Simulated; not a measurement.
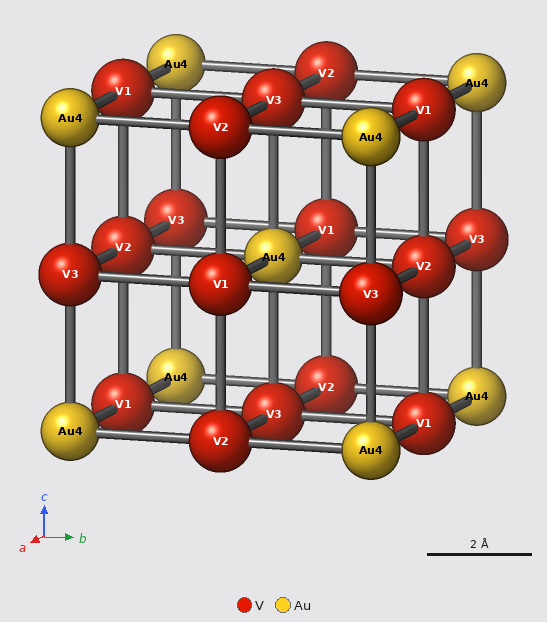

Fig. 1: The starting structure (ball-and-stick view of the cell 2 times as large as that of the calculation, set on its symmetry axes, seen slightly off an axis; atoms are numbered from 1 in the order of the input). An atom can appear more than once, as a periodic image. Near neighbours in the periodic cell (some may lie outside the picture): V has 2 Au at 3.08 Å and 4 V at 3.08 Å; Au has 6 V at 3.08 Å.

# V₃Au: geometry relaxation (part 1 of 2)

System: V₃Au (4 atoms in the cell).
Method: DFT PBEsol, scalar-relativistic, plane waves, PAW, spin-polarised.

The structure was made by swapping elements on the sites of another compound; it need not be a known phase. It belongs to a series of runs on one base structure; here: Sb -> V on all its sites, cell and atoms relaxed. Figures and captions count atoms from 1; the log counts them from 0 in places.

## The input
```yaml
crystal:
  lattice:
    - [-3.0830324297, 3.0830324297, 3.0830324297]
    - [3.0830324297, -3.0830324297, 3.0830324297]
    - [3.0830324297, 3.0830324297, -3.0830324297]
  atoms:
    - { symbol: V, position: [0.0, 0.5, 0.5], spin: 3.33 }
    - { symbol: V, position: [0.5, 0.0, 0.5], spin: 3.33 }
    - { symbol: V, position: [0.5, 0.5, 0.0], spin: 3.33 }
    - { symbol: Au, position: [0.0, 0.0, 0.0] }
basis:
  ecutwfc: 420
kpoints:
  mp_grid: { grid: [6, 6, 6] }
hamiltonian:
  xc: pbesol
scf:
  occupations: { method: gaussian, width: 0.1 }
output:
  forces: true
  stress: true
  eigenvalues: true
  populations: true
magnetization:
  spin_polarized: true
relax:
  adjacent_minimum: "off"
  f_tol: 0.05
  max_steps: 60
  cell: { stress_tol: 0.5 }
```

Hardware: 1 thread of Arm Neoverse V1, 24 GiB of memory available, shared host.

Command:
```bash
dft run input.yaml --threads 1 --pin off --max-ram 2560MiB --backend cpu --events-out ev --progress --plain --runs-dir out
```

## The program's output
```
Warning: where an SCF of this run starts from atoms to list the orders of its open shells, V (sites 0, 1, 2, from 0) starts with 3.00 μB on its 3d shell, in the place of the 3.33 μB that the deck gives it: its open shells can hold no more by Hund's first rule. To start from spheres of the given moment, type scf.initial_density.shell_occupations: []
Engine: dft, aarch64-unknown-linux-gnu
Pseudopotentials: kind: paw
Pseudopotential: V, paw, valence charge 13, recommended cutoff 420 eV (normal), V.paw
Pseudopotential: Au, paw, valence charge 19, recommended cutoff 420 eV (normal), Au.paw
Functional definition: PBEsol
  exchange = pbesol_x
  correlation = pbesol_c
Crystal: 4 atoms, lattice volume = 117.218 Å³
Basis set: ecut = 420 eV, 2315 PW (Γ), exchange–correlation on 72×72×72 points (8 copies of the dense FFT grid, shifted against one another)
Bands: 41, of which v1, the nominal top of the filled ones, is band 29 counted from 1 (28 counted from 0)
Symmetry: 48 space group operations
Space group: Im-3m (ITA 229), of the structure as read, at distance tolerance 4.9e-5 Å
Magnetic group: BNS 229.140 (UNI 1642), of the structure as read, at distance tolerance 4.9e-5 Å
k-points: 16 of 216
Non-local potential: V, projectors of the file, l = 0: 3, l = 1: 2, l = 2: 3, l = 3: 1
Non-local potential: Au, projectors of the file, l = 0: 3, l = 1: 2, l = 2: 2, l = 3: 1
PAW form: soft (Blöchl's): semilocal exchange-correlation on the pseudo side does not see the compensation charge
PAW frozen core: V, regenerated for the run's functional, and the local potential with it (the file was generated under x = pbe(κ = 0.804, μ = 0.2195149727645171), c = pbe(β = 0.06672455060314922))
PAW frozen core: Au, regenerated for the run's functional, and the local potential with it (the file was generated under x = pbe(κ = 0.804, μ = 0.2195149727645171), c = pbe(β = 0.06672455060314922))
PAW one-centre angular grid: V, 590 points (default); XC on 64 Gauss nodes
PAW one-centre angular grid: Au, 590 points (default); XC on 64 Gauss nodes
Initial density: superposition of atomic densities (chi_scale 0.1, normalization cell, long waves kept (reshape's long-wave potential 0.00 eV rms))
Starting moments: Σ|m| = 9.99 μB on 3 of 4 sites
Initial wavefunctions: pseudopotential atomic-orbital guess
Functional: x = pbesol(κ = 0.804, μ = 0.12345679012345678), c = pbesol(β = 0.046)
SCF iter   1: F=—  HF=-21659.604775 eV  |F-HF|=—  |Δ(HF+E_count)|=         —  Δρ=1.51e-1 (↑1.51e-1 ↓1.06e-1)  dr2=1.74e2  dr2_m=5.98e-1  M=8.468 μB ∫|m|=10.577 μB  β_m=0.30  ethr=3.10e-3  ⟨swp⟩=4.5  Hψ=4053  notcnv=0
Mixer restart at iter 1: flushing history
preconditioner: auto → Kerker (q_TF=auto, 2.426 Å⁻¹)  [metal: Δε(μ)=0.013 eV  Ē_g=2.917 eV  σ=0.100 eV  W_gap=0.07  n_scr=18 (ndim 8)  ℏωp=17.5 eV  f_vac=0.000  D(μ)=11.84/eV (n_scr^D=140)]
spin=Collinear: Kerker preconditioning applied to the charge; magnetization (m = ρ↑ − ρ↓) channel mixes plain (no charge-response kernel on spin).
SCF iter   2: F=—  HF=-21653.988881 eV  |F-HF|=—  |Δ(HF+E_count)|=    5.62e0  Δρ=2.15e-2 (↑2.15e-2 ↓1.47e-2)  dr2=9.33e-1  dr2_m=8.18e-2  M=10.058 μB ∫|m|=10.099 μB  β_m=0.29  ethr=3.10e-3  ⟨swp⟩=3.5  Hψ=3592  notcnv=0  defer=60
SCF iter   3: F=—  HF=-21653.933712 eV  |F-HF|=—  |Δ(HF+E_count)|=   5.52e-2  Δρ=1.49e-2 (↑1.49e-2 ↓1.01e-2)  dr2=4.85e-1  dr2_m=4.90e-2  M=10.198 μB ∫|m|=10.235 μB  β_m=0.65  ethr=1.61e-3  ⟨swp⟩=2.3  Hψ=1876  notcnv=0  defer=47
SCF iter   4: F=—  HF=-21653.986306 eV  |F-HF|=—  |Δ(HF+E_count)|=   5.26e-2  Δρ=3.28e-3 (↑3.28e-3 ↓2.43e-3)  dr2=6.38e-2  dr2_m=2.46e-3  M=10.625 μB ∫|m|=10.653 μB  β_m=0.82  ethr=8.36e-4  ⟨swp⟩=2.2  Hψ=2674  notcnv=0  defer=47
SCF iter   5: F=—  HF=-21653.988834 eV  |F-HF|=—  |Δ(HF+E_count)|=         —  Δρ=1.84e-3 (↑1.84e-3 ↓5.39e-4)  dr2=7.49e-3  dr2_m=1.13e-3  M=10.751 μB ∫|m|=10.779 μB  β_m=0.82  ethr=1.10e-4  ⟨swp⟩=2.2  Hψ=2156  notcnv=0  defer=45
Mixer restart at iter 5: flushing history
SCF iter   6: F=—  HF=-21653.987706 eV  |F-HF|=—  |Δ(HF+E_count)|=   1.13e-3  Δρ=1.54e-3 (↑1.54e-3 ↓4.36e-4)  dr2=2.75e-3  dr2_m=5.40e-4  M=10.736 μB ∫|m|=10.764 μB  β_m=0.69  ethr=1.29e-5  ⟨swp⟩=2.0  Hψ=2434  notcnv=0  defer=46
SCF iter   7: F=—  HF=-21653.987610 eV  |F-HF|=—  |Δ(HF+E_count)|=   9.56e-5  Δρ=3.25e-4 (↑3.25e-4 ↓2.26e-4)  dr2=5.02e-4  dr2_m=3.28e-5  M=10.755 μB ∫|m|=10.783 μB  β_m=0.84  ethr=4.74e-6  ⟨swp⟩=2.1  Hψ=2003  notcnv=0  defer=42
SCF iter   8: F=—  HF=-21653.987567 eV  |F-HF|=—  |Δ(HF+E_count)|=   4.30e-5  Δρ=6.77e-5 (↑6.77e-5 ↓6.08e-5)  dr2=3.83e-5  dr2_m=3.30e-7  M=10.759 μB ∫|m|=10.787 μB  β_m=0.85  ethr=8.65e-7  ⟨swp⟩=2.2  Hψ=1739  notcnv=0  defer=42
SCF iter   9: F=—  HF=-21653.987563 eV  |F-HF|=—  |Δ(HF+E_count)|=   4.38e-6  Δρ=3.96e-5 (↑3.96e-5 ↓2.94e-5)  dr2=3.12e-6  dr2_m=6.86e-7  M=10.758 μB ∫|m|=10.786 μB  β_m=0.92  ethr=6.60e-8  ⟨swp⟩=2.0  Hψ=1628  notcnv=0  defer=42
SCF iter  10: F=—  HF=-21653.987566 eV  |F-HF|=—  |Δ(HF+E_count)|=   2.97e-6  Δρ=2.73e-5 (↑2.73e-5 ↓1.30e-5)  dr2=8.68e-7  dr2_m=2.89e-7  M=10.756 μB ∫|m|=10.784 μB  β_m=0.96  ethr=5.37e-9  ⟨swp⟩=2.1  Hψ=1856  notcnv=0  defer=42
SCF iter  11: F=—  HF=-21653.987566 eV  |F-HF|=—  |Δ(HF+E_count)|=   4.53e-7  Δρ=4.91e-6 (↑4.91e-6 ↓2.34e-6)  dr2=2.24e-8  dr2_m=7.68e-9  M=10.756 μB ∫|m|=10.784 μB  β_m=0.98  ethr=1.50e-9  ⟨swp⟩=2.3  Hψ=2004  notcnv=0  defer=42
SCF iter  12: F=-21653.987566 eV  HF=-21653.987566 eV  |F-HF|=4.76e-9  |Δ(HF+E_count)|=   2.55e-8  Δρ=1.97e-6 (↑1.97e-6 ↓6.81e-7)  dr2=6.54e-9  dr2_m=8.63e-10  M=10.755 μB ∫|m|=10.784 μB  ethr=3.87e-11  ⟨swp⟩=5.7  Hψ=4336  notcnv=0
the search or the solves at the SCF's close seem to have found levels that the self-consistency loop had missed (the run counts 1). By its estimate they hold under 1e-12 electrons; where the run keeps them, the occupations were computed again with them
SCF 1 converged in 12 iterations: F = -21653.987566 eV  dr2 = 6.54e-9
  greatest PAW one-centre occupation: 1.001 electrons in one spin orbital (limit 2), on the Au atom at site 3 (counted from 0), in its partial waves of l = 0
relax step   1: F+E_penalty+E_count = -21653.98756623 eV  Δ(F+E_penalty+E_count) = +0.000e0 eV  max|allowed force component| = 2.775e-29 eV/Å  Δτ_max = 0.0000 Å  P = -13.451 GPa  Ω = 117.218 Å³  (12 SCF iters, dr2 threshold 1.00e-7 eV, accepted)
Crystal: 4 atoms, lattice volume = 100.897 Å³
Basis set: ecut = 420 eV, 1985 PW (Γ), exchange–correlation on 72×72×72 points (8 copies of the dense FFT grid, shifted against one another)
Initial density: handed on by an earlier stage of this run
Starting moments: Σ|m| = 9.99 μB on 3 of 4 sites; this step starts from the density that it was given
Initial wavefunctions: those handed on with the density
iter 1 solved again at ethr=1.57e-3 eV; its pass at ethr=3.10e-3 eV (dr2=9.12e-1 eV) is discarded
SCF iter   1: F=—  HF=-21655.612580 eV  |F-HF|=—  |Δ(HF+E_count)|=         —  Δρ=1.86e-2 (↑1.76e-2 ↓1.86e-2)  dr2=9.28e-1  dr2_m=2.10e-1  M=9.652 μB ∫|m|=9.689 μB  β_m=0.30  ethr=1.57e-3  ⟨swp⟩=1.0  Hψ=5266  notcnv=0
preconditioner: auto → Kerker (q_TF=auto, 2.488 Å⁻¹)  [metal: Δε(μ)=0.017 eV  Ē_g=4.057 eV  σ=0.100 eV  W_gap=0.09  n_scr=18 (ndim 8)  ℏωp=18.8 eV  f_vac=0.000  D(μ)=7.22/eV (n_scr^D=78)]
spin=Collinear: Kerker preconditioning applied to the charge; magnetization (m = ρ↑ − ρ↓) channel mixes plain (no charge-response kernel on spin).
SCF iter   2: F=—  HF=-21655.488517 eV  |F-HF|=—  |Δ(HF+E_count)|=   1.24e-1  Δρ=1.30e-2 (↑1.30e-2 ↓1.18e-2)  dr2=2.77e-1  dr2_m=1.16e-1  M=9.612 μB ∫|m|=9.645 μB  β_m=0.53  ethr=1.57e-3  ⟨swp⟩=1.7  Hψ=1490  notcnv=0
SCF iter   3: F=—  HF=-21655.432517 eV  |F-HF|=—  |Δ(HF+E_count)|=   5.60e-2  Δρ=3.09e-3 (↑3.09e-3 ↓2.61e-3)  dr2=1.32e-2  dr2_m=5.45e-3  M=9.540 μB ∫|m|=9.574 μB  β_m=0.64  ethr=4.78e-4  ⟨swp⟩=2.1  Hψ=2241  notcnv=0  defer=43
SCF iter   4: F=—  HF=-21655.431011 eV  |F-HF|=—  |Δ(HF+E_count)|=   1.51e-3  Δρ=1.32e-3 (↑1.32e-3 ↓6.69e-4)  dr2=2.38e-3  dr2_m=5.97e-4  M=9.464 μB ∫|m|=9.501 μB  β_m=0.67  ethr=2.28e-5  ⟨swp⟩=2.2  Hψ=2074  notcnv=0  defer=43
SCF iter   5: F=—  HF=-21655.430935 eV  |F-HF|=—  |Δ(HF+E_count)|=   7.64e-5  Δρ=4.85e-4 (↑4.85e-4 ↓3.60e-4)  dr2=2.33e-4  dr2_m=1.04e-4  M=9.454 μB ∫|m|=9.492 μB  β_m=0.83  ethr=4.10e-6  ⟨swp⟩=2.5  Hψ=1988  notcnv=0  defer=43
SCF iter   6: F=—  HF=-21655.430986 eV  |F-HF|=—  |Δ(HF+E_count)|=   5.09e-5  Δρ=1.10e-4 (↑1.10e-4 ↓7.76e-5)  dr2=3.57e-5  dr2_m=1.83e-6  M=9.444 μB ∫|m|=9.482 μB  β_m=0.92  ethr=4.02e-7  ⟨swp⟩=2.0  Hψ=1630  notcnv=0  defer=43
SCF iter   7: F=—  HF=-21655.430990 eV  |F-HF|=—  |Δ(HF+E_count)|=   4.01e-6  Δρ=1.81e-5 (↑1.81e-5 ↓1.76e-5)  dr2=1.41e-6  dr2_m=2.27e-8  M=9.439 μB ∫|m|=9.477 μB  β_m=0.96  ethr=6.16e-8  ⟨swp⟩=2.1  Hψ=1603  notcnv=0  defer=43
SCF iter   8: F=—  HF=-21655.430990 eV  |F-HF|=—  |Δ(HF+E_count)|=   3.85e-7  Δρ=2.18e-5 (↑2.18e-5 ↓6.64e-6)  dr2=8.75e-7  dr2_m=9.06e-8  M=9.438 μB ∫|m|=9.476 μB  β_m=0.98  ethr=2.43e-9  ⟨swp⟩=2.0  Hψ=1710  notcnv=0  defer=43
SCF iter   9: F=-21655.430990 eV  HF=-21655.430990 eV  |F-HF|=1.19e-9  |Δ(HF+E_count)|=   8.14e-8  Δρ=6.34e-6 (↑6.34e-6 ↓2.77e-6)  dr2=2.15e-8  dr2_m=1.66e-8  M=9.439 μB ∫|m|=9.477 μB  ethr=6.90e-10  ⟨swp⟩=5.2  Hψ=4140  notcnv=0
SCF 2 converged in 9 iterations: F = -21655.430990 eV  dr2 = 2.15e-8
[... from here on the iterations of each SCF are left out, up to the last one ...]
relax step   2: F+E_penalty+E_count = -21655.43099003 eV  Δ(F+E_penalty+E_count) = -1.443e0 eV  max|allowed force component| = 2.709e-29 eV/Å  Δτ_max = 0.0000 Å  P = -14.923 GPa  Ω = 100.897 Å³  energy of the carried Pulay correction = +2.001e-3 eV  (9 SCF iters, dr2 threshold 4.00e-7 eV, accepted)
Crystal: 4 atoms, lattice volume = 86.166 Å³
Basis set: ecut = 420 eV, 1721 PW (Γ), exchange–correlation on 72×72×72 points (8 copies of the dense FFT grid, shifted against one another)
preconditioner: auto → Kerker (q_TF=auto, 2.554 Å⁻¹)  [metal: Δε(μ)=0.018 eV  Ē_g=4.297 eV  σ=0.100 eV  W_gap=0.10  n_scr=18 (ndim 8)  ℏωp=20.4 eV  f_vac=0.000  D(μ)=7.75/eV (n_scr^D=86)]
spin=Collinear: Kerker preconditioning applied to the charge; magnetization (m = ρ↑ − ρ↓) channel mixes plain (no charge-response kernel on spin).
SCF 3 converged in 12 iterations: F = -21657.305205 eV  dr2 = 8.93e-10
relax step   3: F+E_penalty+E_count = -21657.30520536 eV  Δ(F+E_penalty+E_count) = -1.874e0 eV  max|allowed force component| = 1.435e-28 eV/Å  Δτ_max = 0.0000 Å  P = -23.828 GPa  Ω = 86.166 Å³  energy of the carried Pulay correction = +4.084e-3 eV  (12 SCF iters, dr2 threshold 4.00e-7 eV, accepted)
Crystal: 4 atoms, lattice volume = 72.943 Å³
Basis set: ecut = 420 eV, 1433 PW (Γ), exchange–correlation on 72×72×72 points (8 copies of the dense FFT grid, shifted against one another)
preconditioner: auto → Kerker (q_TF=auto, 2.626 Å⁻¹)  [metal: Δε(μ)=0.011 eV  Ē_g=4.814 eV  σ=0.100 eV  W_gap=0.06  n_scr=18 (ndim 8)  ℏωp=22.2 eV  f_vac=0.000  D(μ)=3.83/eV (n_scr^D=42)]
spin=Collinear: Kerker preconditioning applied to the charge; magnetization (m = ρ↑ − ρ↓) channel mixes plain (no charge-response kernel on spin).
SCF 4 converged in 10 iterations: F = -21659.038199 eV  dr2 = 9.31e-10
relax step   4: F+E_penalty+E_count = -21659.03819920 eV  Δ(F+E_penalty+E_count) = -1.733e0 eV  max|allowed force component| = 2.791e-29 eV/Å  Δτ_max = 0.0000 Å  P = -16.477 GPa  Ω = 72.943 Å³  energy of the carried Pulay correction = +6.229e-3 eV  (10 SCF iters, dr2 threshold 4.00e-7 eV, accepted)
Crystal: 4 atoms, lattice volume = 61.148 Å³
Basis set: ecut = 420 eV, 1205 PW (Γ), exchange–correlation on 72×72×72 points (8 copies of the dense FFT grid, shifted against one another)
preconditioner: auto → Kerker (q_TF=auto, 2.704 Å⁻¹)  [metal: Δε(μ)=0.044 eV  Ē_g=5.816 eV  σ=0.100 eV  W_gap=0.24  n_scr=18 (ndim 8)  ℏωp=24.2 eV  f_vac=0.000  D(μ)=3.00/eV (n_scr^D=18)]
spin=Collinear: Kerker preconditioning applied to the charge; magnetization (m = ρ↑ − ρ↓) channel mixes plain (no charge-response kernel on spin).
the starting moments were not kept: the SCF closed with an absolute magnetisation of 7.4e-5 μB, where they sum to 9.99 μB in size (3 sites). That is at most 0.1 of that sum. Measured as dr2_m measures the in/out step, that magnetisation stands 1.0e-9 eV from none, at or under the dr2_threshold of 4.0e-7 eV: it is no larger than a step whose dr2_m would equal this threshold.
SCF 5 converged in 10 iterations: F = -21659.635890 eV  dr2 = 2.77e-9
relax step   5: F+E_penalty+E_count = -21659.63588995 eV  Δ(F+E_penalty+E_count) = -5.977e-1 eV  max|allowed force component| = 2.851e-29 eV/Å  Δτ_max = 0.0000 Å  P = +3.637 GPa  Ω = 61.148 Å³  energy of the carried Pulay correction = +8.404e-3 eV  (10 SCF iters, dr2 threshold 4.00e-7 eV, accepted)
Crystal: 4 atoms, lattice volume = 62.827 Å³
Basis set: ecut = 420 eV, 1253 PW (Γ), exchange–correlation on 72×72×72 points (8 copies of the dense FFT grid, shifted against one another)
preconditioner: auto → Kerker (q_TF=auto, 2.692 Å⁻¹)  [metal: Δε(μ)=0.021 eV  Ē_g=5.893 eV  σ=0.100 eV  W_gap=0.12  n_scr=18 (ndim 8)  ℏωp=23.9 eV  f_vac=0.000  D(μ)=6.69/eV (n_scr^D=86)]
spin=Collinear: Kerker preconditioning applied to the charge; magnetization (m = ρ↑ − ρ↓) channel mixes plain (no charge-response kernel on spin).
the starting moments were not kept: the SCF closed with an absolute magnetisation of 1.3e-4 μB, where they sum to 9.99 μB in size (3 sites). That is at most 0.1 of that sum. Measured as dr2_m measures the in/out step, that magnetisation stands 3.5e-9 eV from none, at or under the dr2_threshold of 4.0e-7 eV: it is no larger than a step whose dr2_m would equal this threshold.
SCF 6 converged in 11 iterations: F = -21659.650726 eV  dr2 = 1.65e-10
relax step   6: F+E_penalty+E_count = -21659.65072635 eV  Δ(F+E_penalty+E_count) = -1.484e-2 eV  max|allowed force component| = 1.219e-28 eV/Å  Δτ_max = 0.0000 Å  P = -0.640 GPa  Ω = 62.827 Å³  energy of the carried Pulay correction = +8.078e-3 eV  (11 SCF iters, dr2 threshold 4.00e-7 eV, accepted)
Crystal: 4 atoms, lattice volume = 62.562 Å³
preconditioner: auto → Kerker (q_TF=auto, 2.168 Å⁻¹)  [metal: Δε(μ)=0.012 eV  Ē_g=5.868 eV  σ=0.100 eV  W_gap=0.06  n_scr=12 (ndim 8)  ℏωp=23.9 eV  f_vac=0.000  D(μ)=7.10/eV (n_scr^D=86)]
spin=Collinear: Kerker preconditioning applied to the charge; magnetization (m = ρ↑ − ρ↓) channel mixes plain (no charge-response kernel on spin).
the starting moments were not kept: the SCF closed with an absolute magnetisation of 1.9e-5 μB, where they sum to 9.99 μB in size (3 sites). That is at most 0.1 of that sum. Measured as dr2_m measures the in/out step, that magnetisation stands 7.7e-11 eV from none, at or under the dr2_threshold of 4.0e-7 eV: it is no larger than a step whose dr2_m would equal this threshold.
SCF 7 converged in 9 iterations: F = -21659.651313 eV  dr2 = 2.08e-10
relax step   7: F+E_penalty+E_count = -21659.65131324 eV  Δ(F+E_penalty+E_count) = -5.869e-4 eV  max|allowed force component| = 3.623e-29 eV/Å  Δτ_max = 0.0000 Å  P = -0.006 GPa  Ω = 62.562 Å³  energy of the carried Pulay correction = +8.129e-3 eV  (9 SCF iters, dr2 threshold 4.00e-7 eV, accepted)
Basis set: ecut = 420 eV, 1205 PW (Γ), exchange–correlation on 60×60×60 points (8 copies of the dense FFT grid, shifted against one another)
Initial wavefunctions: pseudopotential atomic-orbital guess (no wavefunctions were taken with the density)
iter 1 solved again at ethr=1.26e-7 eV; its pass at ethr=3.10e-3 eV (dr2=7.30e-5 eV) is discarded
```

Timing: the PBEsol cell relaxation behind this (4 atoms in its input) took 86 s of wall time on one thread of Arm Neoverse V1. The machine was shared, so the time is rough. The program was a development build.
